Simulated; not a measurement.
# MgSc2S4 (Fd-3m): S_i (6-fold void), q = −1, part 2 of 2

How does the lattice of MgSc2S4 (Fd-3m) respond to S_i (6-fold void) at charge −1, and which states lie at the filling edge? The model is a cell of 56 host atoms with 1 S put in.

Plane-wave PAW DFT, PBEsol; relaxation and single points of a defect supercell at fixed charge in a uniform background.

So far: The starting structure; Geometry, PBEsol.

## Step 2: Geometry, PBEsol (continued)

Level of this step: plane-wave PAW DFT, PBEsol; relaxation of all atoms of a defect supercell at fixed charge in a uniform background.

Relaxation path (22 of 23):

```csv
step,energy less that of the first step (eV),largest force component (eV/Å)
1,0.0000,2.8552
2,-2.3200,1.3675
3,-3.1906,0.3679
4,-3.2842,0.2671
5,-3.4676,0.5978
6,-3.6474,0.5403
7,-3.8468,0.3798
8,-4.0428,0.3822
9,-4.2153,0.2319
10,-4.2527,0.5802
11,-4.2727,0.1314
13,-4.3390,0.4436
14,-4.3719,0.3427
15,-4.4618,0.1509
16,-4.4838,0.2594
17,-4.5058,0.3634
18,-4.5391,0.4452
19,-4.5929,0.4736
20,-4.6423,0.1838
21,-4.6538,0.0623
22,-4.6556,0.0075
23,-4.6556,0.0075
```

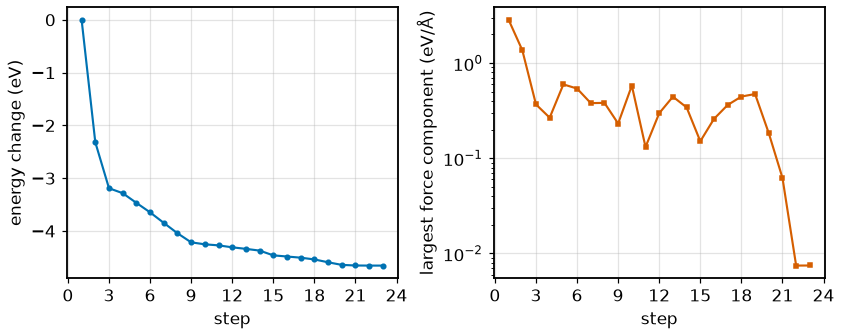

Energy and largest force along the relaxation.

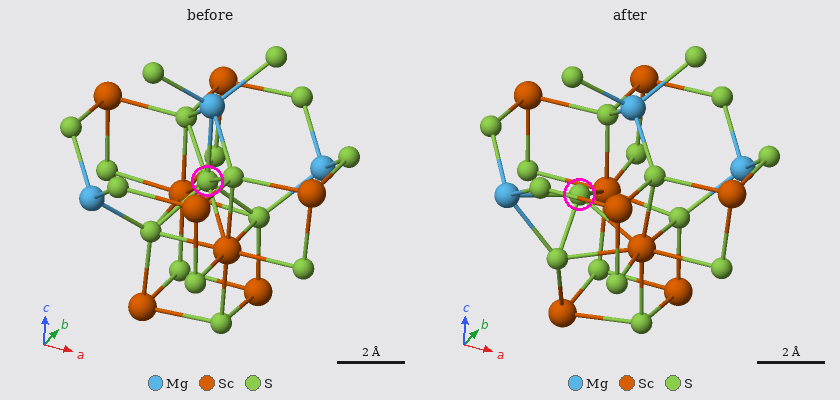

Before and after: the atoms that start within 5 Å of the centre. S57, which moves most, is ringed if it is among them.

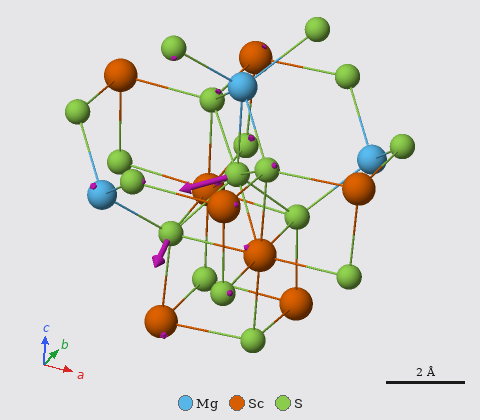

Displacements in the relaxation from the typed sites near the centre, scaled, the mean shift taken out; the longest in the cell stands for 1.48 Å.

The atoms that moved most (Å, from the sites as typed, ahead of the random displacement, the mean shift of all atoms taken out):

```csv
atom,dx,dy,dz,length
S57,-1.196,-0.764,-0.413,1.479
S49,0.070,-1.029,-0.412,1.110
Sc21,0.041,0.244,0.027,0.249
Sc9,0.037,0.016,-0.188,0.193
Mg1,-0.101,-0.081,0.142,0.192
S38,0.007,0.164,0.041,0.170
Sc17,-0.140,-0.027,0.064,0.157
S53,0.022,0.121,0.064,0.139
```

The largest force component ends at 0.0075 eV/Å, within the tolerance of 0.02 eV/Å. The energy fell by 4.66 eV, counted from the randomly displaced start.

Neighbours of S57 at the end:

```csv
atom,distance (Å)
S49,2.114
Sc21,2.523
Mg1,2.544
Sc17,2.619
S53,2.823
S25,3.235
Mg5,3.289
S29,3.367
S35,3.390
```

## Step 3: Single point on the relaxed structure

Defect states can disperse in a cell of this size, so the energy is taken again at a 2×2×2 shifted mesh, on the relaxed structure. This run also reports how far each state near the gap is spread, and the spin density at the nuclei.

The sampling is now a 2×2×2 shifted mesh.

File qm1_M1.point/input.yaml:

```yaml
crystal:
  checkpoint: "../qm1_M1.relax.run"
  host: checkpoint
total_charge: -1
basis:
  ecutwfc: 420
  xc_grid: 2
hamiltonian:
  xc: pbesol
kpoints:
  mp_grid: { grid: [2, 2, 2], shift: [0.5, 0.5, 0.5] }
magnetization:
  spin_polarized: true
  initial_magnetization: 1
  spin_locking: { lock_magnetization: hard }
scf:
  occupations: { method: fermi_dirac, width: 0.01 }
  max_iter: 100
output:
  forces: true
  eigenvalues: true
  charged_corrections:
    epsilon: 6.61
    static_epsilon: 15.67
    defect_position: [0.25, 0.25, 0.007651]
  eigenstates: { localisation: true }
  populations: true
  efg: {}
checkpoint:
  read: "../qm1_M1.relax.run"
  write: "../qm1_M1.point.run"
  compress: false
  write_wavefunctions: false
  write_every: 100000
```

Started as:

```console
> dft run input.yaml --threads 4 --pin off --max-ram 14131MiB --backend cpu --events-out ev --progress --plain --runs-dir out
```

Numbers of over 12 decimals in the logs are rounded to 6 here.

Output:

```text
[...]
crystal.checkpoint: the structure is that of <dir>, a `relax` run, at its step 23: its result, under pbesol at a charge of -1 e; 57 atoms read, 0 with a starting moment; crystal.structure_sha256 for this input is
[...]
Crystal: 57 atoms, lattice volume = 1184.527 Å³
Basis set: ecut = 420 eV, 23031 PW (Γ), exchange–correlation on 144×144×144 points (8 copies of the dense FFT grid, shifted against one another)
Bands: 285, of which v1, the nominal top of the filled ones, is band 228 counted from 1 (227 counted from 0)
Symmetry: 1 space group operations
[...]
k-points: 4 of 8 (time reversal used)
[...]
Starting moments: Σ|m| = 1 μB on 57 of 57 sites; this step starts from the density that it was given
[...]
SCF iter   8: F=-78373.059414 eV  HF=-78373.059414 eV  |F-HF|=9.11e-9  |Δ(HF+E_count)|=   1.72e-8  Δρ=5.12e-7 (↑5.12e-7 ↓4.03e-7)  dr2=2.06e-8  dr2_m=1.56e-10  M=1.000 μB ∫|m|=1.072 μB  ethr=1.57e-11  ⟨swp⟩=3.0  Hψ=5324  notcnv=0
SCF 1 converged in 8 iterations: F = -78373.059414 eV  dr2 = 2.06e-8
[...]
SCF converged after 8 iterations
Stability checked in part: among states of this total moment the steps that led to this state did not find it unstable. No probe was made; neither looks for a lower state of another moment (fixed_total_moment; see scf.lower_state_search)
Magnetization: 1.0000 μB (228.0000 up, 227.0000 down)
Absolute magnetization: 1.0728 μB (∫|ρ↑−ρ↓|, with the PAW one-centre terms)
[...]
Per-site moments (μB) at R_I (Å): [(0.00568679, 0.991882), (0.00817681, 1.003604), (0.00689178, 1.001096), [... 54 left out ...]
Free energy (F): -78373.059414 eV
[...]
Internal energy: -78373.059248 eV  (E = F + TS)
E sigma→0 (E₀):  -78373.059331 eV
Entropy (-TS):   -0.000166 eV (-0.003 meV/atom)
Fermi energy:    7.966578 (↑ 8.004296, ↓ 7.120214) eV
[...]
--- Forces (eV/Å), atoms counted from 1 ---
  atom   1  Mg    -0.01341634    -0.00048106    -0.00727233
  atom   2  Mg     0.00204294     0.00119273    -0.00231973
  [... 1 atom left out ...]
  atom   4  Mg     0.00001831    -0.00208739     0.00153832
  atom   5  Mg    -0.00215503     0.00905480    -0.01515181
  [... 11 atoms left out ...]
  atom  17  Sc     0.00878403     0.02805503     0.03076134
  [... 3 atoms left out ...]
  atom  21  Sc     0.00725114    -0.02447985    -0.00901674
  [... 3 atoms left out ...]
  atom  25  S      0.01637905     0.00154995     0.00697035
  [... 3 atoms left out ...]
  atom  29  S     -0.02520637     0.00385957     0.01123737
  [... 19 atoms left out ...]
  atom  49  S     -0.07404632    -0.04402565    -0.10194822
  [... 3 atoms left out ...]
  atom  53  S      0.03533254    -0.02084611     0.06961057
  [... 3 atoms left out ...]
  atom  57  S      0.05165689     0.06884007     0.01679529
  max |Σ_I F_I| component: 2.76e-5 eV/Å
--- PAW observables at the nuclei: V_zz in 10²¹ V/m², potentials from the cell's mean, atoms counted from 1 ---
  atom   1  Mg V_zz =    +1.547604   η = 0.3457   by run symmetry: allowed
            electrostatic potential = -1100.779012 V   contact ρ = 7763.385767 e/Å³   contact ρ_s (e/Å³): all electrons +0.269859, valence +0.267225
  [... 4 lines on atoms farther from the defect left out ...]
  atom   4  Mg V_zz =    +0.125943   η = 0.3320   by run symmetry: allowed
[...]
atom   5  Mg V_zz =    -0.341945   η = 0.9465   by run symmetry: allowed
[...]
atom  17  Sc V_zz =    +1.015708   η = 0.9643   by run symmetry: allowed
[...]
atom  21  Sc V_zz =    -1.022222   η = 0.5513   by run symmetry: allowed
[...]
atom  25  S  V_zz =    +2.088492   η = 0.8993   by run symmetry: allowed
[...]
atom  29  S  V_zz =    +1.981597   η = 0.4932   by run symmetry: allowed
[...]
atom  49  S  V_zz =   +22.125665   η = 0.1154   by run symmetry: allowed
[...]
atom  53  S  V_zz =    -1.912809   η = 0.3487   by run symmetry: allowed
[...]
atom  57  S  V_zz =   +22.411967   η = 0.1315   by run symmetry: allowed
[...]
--- Charged-cell corrections in eV (Makov–Payne, q = -1.000 e, ε = 6.610 of the electrons, 15.670 with the ions) ---
[...]
E_corr1          = +0.292086  (monopole, q²α_M/2εL)
  F Makov-Payne    = n/a  (the rows are of the electrons' constant alone; dft place-levels tells what screens the charge)
[...]
--- Band table (eV; the first three rows and the last of 8) ---
[...]
[... further k-points left out ...]
--- Löwdin populations: 57 sites ---
  site symbol       q [e]    m [muB]
     0     Mg      8.5549     0.0145
     1     Mg      8.5774     0.0187
  [... 1 atom left out ...]
     3     Mg      8.5749     0.0149
     4     Mg      8.5761     0.0172
  [... 11 atoms left out ...]
    16     Sc     10.2432     0.0644
  [... 3 atoms left out ...]
    20     Sc     10.2347     0.0612
  [... 3 atoms left out ...]
    24      S      6.6868    -0.0009
  [... 3 atoms left out ...]
    28      S      6.7229     0.0002
  [... 19 atoms left out ...]
    48      S      6.3035     0.0006
  [... 3 atoms left out ...]
    52      S      6.6647    -0.0011
  [... 3 atoms left out ...]
    56      S      6.3096     0.0007
  spilling = 0.005346 (of n_electrons = 455.000000)
```

Run time: 2.9 min. Hardware: 4 threads of Arm Neoverse V2, shared host; peak memory 6.3 GiB; 11 min of CPU time.

Under PBEsol at a 2×2×2 shifted mesh the largest force component on this structure is 0.10 eV/Å, so it isn't at rest in these settings.

From eigenstates.tsv, first k-point; energies on the run's zero. The participation number counts the atoms that a state is spread over, of 57; bands count from 0.

```csv
spin,band,energy (eV),occupation,participation,largest share on,share
down,221,5.639,1.00,33.6,S44,0.07
down,222,5.709,1.00,28.9,S54,0.07
down,223,5.727,1.00,26.8,S49,0.09
down,224,5.935,1.00,34.9,S42,0.05
down,225,5.968,1.00,37.1,S32,0.04
down,226,6.149,1.00,10.1,S57,0.20
down,227,8.001,0.00,38.0,Sc9,0.05
down,228,8.091,0.00,29.2,Sc22,0.07
down,229,8.167,0.00,25.0,Sc23,0.08
down,230,8.264,0.00,31.0,Sc17,0.07
down,231,8.290,0.00,30.9,Sc15,0.07
up,222,5.703,1.00,29.3,S54,0.07
up,223,5.721,1.00,27.4,S49,0.09
up,224,5.931,1.00,34.9,S42,0.05
up,225,5.963,1.00,37.1,S42,0.04
up,226,6.143,1.00,10.2,S57,0.20
up,227,7.936,1.00,37.5,Sc9,0.06
up,228,8.066,0.00,28.8,Sc22,0.07
up,229,8.142,0.00,24.8,Sc23,0.09
up,230,8.221,0.00,30.1,Sc17,0.07
up,231,8.252,0.00,31.0,Sc15,0.07
up,232,8.337,0.00,27.9,Sc13,0.07
```

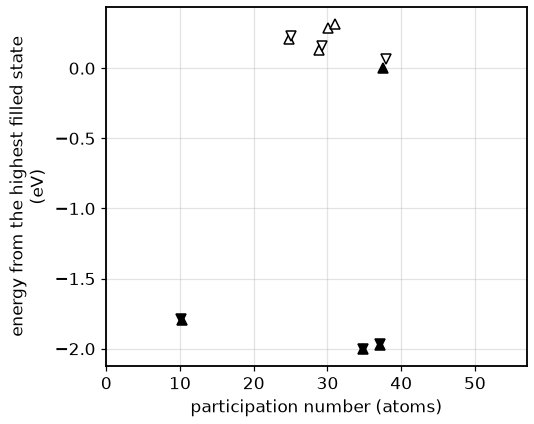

States next to the filling edge at the first k-point: energy against spread. Filled marks are occupied, open marks empty; triangles up and down are the spins.

Under PBEsol at the first k-point of a 2×2×2 shifted mesh, the highest filled state is spin up, spread over 37 of 57 atoms, and the lowest empty one, 0.07 eV above it, is spin down, spread over 38 of 57 atoms.

Valence electrons by atom (Löwdin), nearest atoms first, with the excess over far atoms of the same element, which can also hold differences between inequivalent host sites (the log counts sites from 0):

```csv
atom,distance from the centre (Å),electrons,excess
S57,1.47,6.310,-0.399
Sc17,2.24,10.243,0.032
S29,2.33,6.723,0.015
S53,2.40,6.665,-0.044
S25,2.42,6.687,-0.022
Sc21,2.45,10.235,0.024
Mg5,2.53,8.576,0.000
S49,3.18,6.304,-0.405
```

The atoms' spheres hold 0.53 of the 1 μB, none over 0.04 μB.

Contact couplings A = (2/3) μ0 ge μB gN μN ρs / (2S h), for each element's most abundant magnetic isotope:

```csv
atom,isotope,distance from the centre (Å),contact spin density (e/Å³),A (MHz)
Mg2,25Mg,6.44,0.378,-15.4
Mg6,25Mg,5.88,0.353,-14.3
Mg5,25Mg,2.53,0.349,-14.1
Mg8,25Mg,7.91,0.328,-13.3
Mg3,25Mg,6.42,0.320,-13.0
Mg4,25Mg,3.78,0.313,-12.7
Mg7,25Mg,5.92,0.293,-11.9
Mg1,25Mg,3.87,0.270,-10.9
Sc19,45Sc,5.72,0.0250,4.0
Sc11,45Sc,4.37,0.0237,3.8
```

From the caveats of place-levels on the PBEsol run of this state at a 2×2×2 shifted mesh, each cut to its opening words:

- charge −1 (1 μB): it parts from the run at its places by a charge that spreads by about 5.1 Å along one vector (1.8 Å or more is wide), by its potential at epsilon 6.61, taken [...]
- charge −1 (1 μB): a band-filling correction moves a carrier to the host's band edge, which changes its energy by -0.397 eV
- charge −1 (1 μB): its displacements don't fall off away from the defect: farther atoms stand 0.031 Å off the host's places

## Step 4: Outcome

```
charge                                                                 : −1
total moment                                                           : 1.00 μB, locked in the input
energy gained in the first finished relaxation of this state as set up : 4.66 eV, from the start as set up
largest displacement from the places given at the start                : 1.48 Å
neighbours of S57                                                      : S 2.11, Sc 2.52, Mg 2.54, Sc 2.62, S 2.82, S 3.23, Mg 3.29 Å
highest filled state at the first k-point                              : spin up, spread over 37 of 57 atoms
lowest empty state at the first k-point                                : 0.07 eV above it, spin down, spread over 38 of 57 atoms
```

At charge −1 the cell relaxes by 4.66 eV from its start (a figure that depends in part on that start) in its first finished relaxation; after the last one (PBEsol) atoms stand up to 1.48 Å from the places given at the start; at the first k-point the highest filled state is spread over 37 of 57 atoms and the lowest empty one lies 0.07 eV above it. place-levels (PBEsol) holds charge −1 at 1 μB, and puts (0/−1) at 1.48 eV (with band filling) and (−1/−2) at 2.23 eV (with band filling) above the valence top, with a gap of 1.46 eV. The energy fell by 4.656 eV from the randomly displaced start; against the sites as typed, S57 ends farthest off, by 1.48 Å, once the mean shift is taken out. S57 ends 1.47 Å from where it was put, so the defect's name tells the start alone. Against a neutral run at the same places, place-levels reads the difference in charge as wide (5.11 Å where it is widest against the cell, wide from 1.83 Å); the carrier so read can be that of either run. Under PBEsol at a 2×2×2 shifted mesh, the place-levels run that reads this state adds a band-filling term of -0.40 eV, which it does where it finds carriers beyond a band edge of the host. Under PBEsol the spin or a carrier reads as spread out; as far as it is, those hyperfine couplings shrink as the cell grows and aren't those of a centre alone. Limits: PBEsol makes the gap too small and tends to spread out bound carriers; force components of up to 0.10 eV/Å remain in a run at the final settings.

[Logs are printed without paths, hosts, clocks, repeated set-up lines and the standing remarks that a program may print on its own settings, such as how far it seeks lower states.]

[Hosts, paths, dates, database ids (printed as entryN), source tags and the programs' standing remarks are cut or masked in the printed files.]

[A defect's name tells the site on which it was built; relaxed atoms can leave that site.]

[For some hosts the program warned that the k-mesh of the response run may be too coarse for force constants and the static dielectric constant; such warnings are not shown here.]
